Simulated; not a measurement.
# Bands of HfO₂ along high-symmetry lines by PBEsol and r²SCAN

HfO₂ (space group P4₂/mnm, No. 136); a = 4.831 Å and c = 3.210 Å. The same cell and path were run with PBEsol and r²SCAN. Each set has its zero at its own valence-band top.

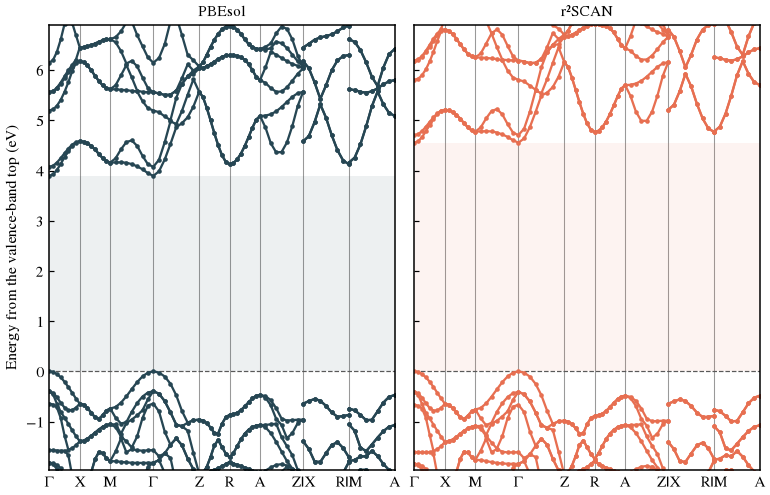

| functional | gap on the path (eV) | smallest vertical gap (eV) | valence top | conduction bottom |
| --- | --- | --- | --- | --- |
| PBEsol | 3.89 | 3.89 | Γ | Γ |
| r²SCAN | 4.55 | 4.55 | Γ | Γ |

r²SCAN gives the widest gap on this path, 4.55 eV, and PBEsol the narrowest, 3.89 eV: 0.66 eV apart. Both band edges stay at the same points. No spin–orbit coupling is included, which for Hf changes the bands noticeably. This is not the usual form of HfO₂, which has the space group P2₁/c.

Values given without a source come from calculations.

Wall times of the underlying runs (SCF, dense-mesh levels and bands, from a saved state, HfO2, 6 atoms, k-mesh 4×4×6, cutoff 600 eV), all on 4 threads of Arm Neoverse N1, shared host:

| level | dense mesh | wall time |
| --- | --- | --- |
| PBEsol | 10×10×16 | 23 s |
| r2SCAN | 10×10×14 | 31 s |

Each time is that of one step. Some steps read the files of earlier runs, which need not all be listed here.
